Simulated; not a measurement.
# Counting the atoms in a cell of Ag₂S

Ag₂S in the orthorhombic space group Cmcm; a = 4.759 Å, b = 6.965 Å and c = 7.378 Å. The picture shows the structure after relaxing cell and atoms with r²SCAN.

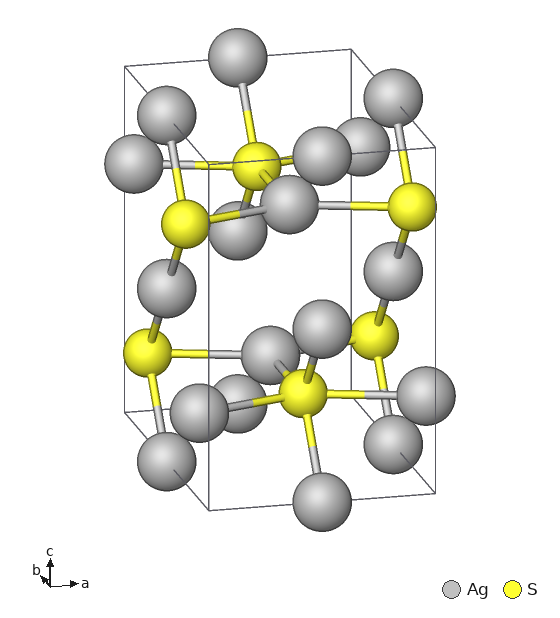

An atom on a face belongs half to this cell, one on an edge a quarter and one at a corner an eighth, since the neighbouring cells share it. That gives:

| element | place | drawn | share of each | atoms |
| --- | --- | --- | --- | --- |
| Ag | on an edge | 8 | 1/4 | 2 |
| Ag | on a face | 8 | 1/2 | 4 |
| Ag | inside | 2 | 1 | 2 |
| S | on a face | 4 | 1/2 | 2 |
| S | inside | 2 | 1 | 2 |

So the cell holds 8 Ag and 4 S, which is four formula units of Ag₂S.

Its volume is 244.56 Å³ and the atoms in it weigh 991.19 u, so the density is 991.19 × 1.6605 / 244.56 = 6.73 g/cm³.

Cost of the run (cell relaxation, r2SCAN, Ag2S, 12 atoms, k-mesh 6×4×4, cutoff 500 eV): 3.4 min of wall time on 8 threads of Arm Neoverse V1, shared host.
